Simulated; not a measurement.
# Excited configurations of Ag

How tightly is the outer electron of Ag held in higher orbitals? Ground state, ion and excited configurations are run in turn.

Program: a radial shooting solver on a logarithmic mesh, Libxc functionals. Level of theory: Dirac Kohn-Sham, PBE, spin-unpolarised, spherical densities, point nucleus; open shells are shared between the two j in proportion to 2j + 1. These are calculated values, not measurements, unless marked.

## (1) The atom as given

| Quantity | Value |
| --- | --- |
| element | silver (Z = 47) |
| charge | 0 |
| electrons | 47 |
| configuration | [Kr] 4d10 5s1 |

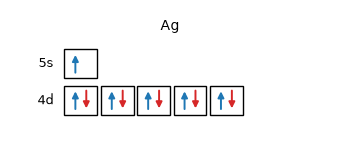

The shells outside the core, filled by Hund's rule for the drawing.

## (2) Ground configuration: [Kr] 4d10 5s1

Input:

```text
Z 47
configuration [Kr] 4d10 5s1
relativity Dirac
functional pbe,pbe
spin unpolarised
j_filling average
nucleus point
c 137.035999084
```

## (3) The ion: [Kr] 4d10

Changes since step 2:

```diff
@@ -1,3 +1,3 @@
 Z 47
-configuration [Kr] 4d10 5s1
+configuration [Kr] 4d10
 relativity Dirac
```

## (4) Outer electron in 4f: [Kr] 4d10 4f1

Changes since step 3:

```diff
@@ -1,3 +1,3 @@
 Z 47
-configuration [Kr] 4d10
+configuration [Kr] 4d10 4f1
 relativity Dirac
```

## (5) Outer electron in 5p: [Kr] 4d10 5p1

Changes since step 4:

```diff
@@ -1,3 +1,3 @@
 Z 47
-configuration [Kr] 4d10 4f1
+configuration [Kr] 4d10 5p1
 relativity Dirac
```

## (6) Outer electron in 6p: [Kr] 4d10 6p1

Changes since step 5:

```diff
@@ -1,3 +1,3 @@
 Z 47
-configuration [Kr] 4d10 5p1
+configuration [Kr] 4d10 6p1
 relativity Dirac
```

## (7) Outer electron in 6f: [Kr] 4d10 6f1

Changes since step 6:

```diff
@@ -1,3 +1,3 @@
 Z 47
-configuration [Kr] 4d10 6p1
+configuration [Kr] 4d10 6f1
 relativity Dirac
```

## (8) Outer electron in 7d: [Kr] 4d10 7d1

Changes since step 7:

```diff
@@ -1,3 +1,3 @@
 Z 47
-configuration [Kr] 4d10 6f1
+configuration [Kr] 4d10 7d1
 relativity Dirac
```

What does the calculation give? Wanted: for each run, outer orbital; excitation; binding; n*; quantum defect; <r>.

As calculated:

| outer orbital | excitation (eV) | binding (eV) | n* | quantum defect | <r> (bohr) |
| --- | --- | --- | --- | --- | --- |
| 4f | 6.851 | 0.908 | 3.870 | 0.130 | 17.46 |
| 5p | 3.863 | 3.897 | 1.869 | 3.131 | 4.843 |
| 6p | 5.987 | 1.772 | 2.771 | 3.229 | 11.36 |
| 6f | 7.308 | 0.451 | 5.491 | 0.509 | 44.40 |
| 7d | 7.101 | 0.658 | 4.547 | 2.453 | 31.22 |

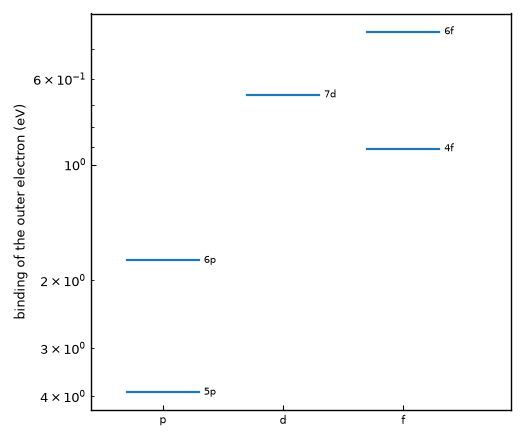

Term scheme by angular momentum, binding on a logarithmic scale.

**Reading.** Binding is E(ion) − E, and n* = 1/√(2·binding) in atomic units. The Δ-SCF energy to the ion that was run is 7.759 eV (NIST's first ionisation energy, to the ion's ground state: 7.576 eV, measured). Mean quantum defects: f 0.32, p 3.18, d 2.45. They fall with l, since high-l orbitals stay out of the core. Self-interaction in the functional shifts them, so they are the method's values and not measured ones. Spin polarisation and multiplet splitting are left out, so open shells lie too high by an amount that depends on their filling.

**Sources of the measured values.**

From NIST: ionisation energy of Ag 7.57623 eV.

Cost: 7 timed runs behind this took 0.14 to 0.25 s of wall time each (median 0.17 s), on one thread (processor not recorded).
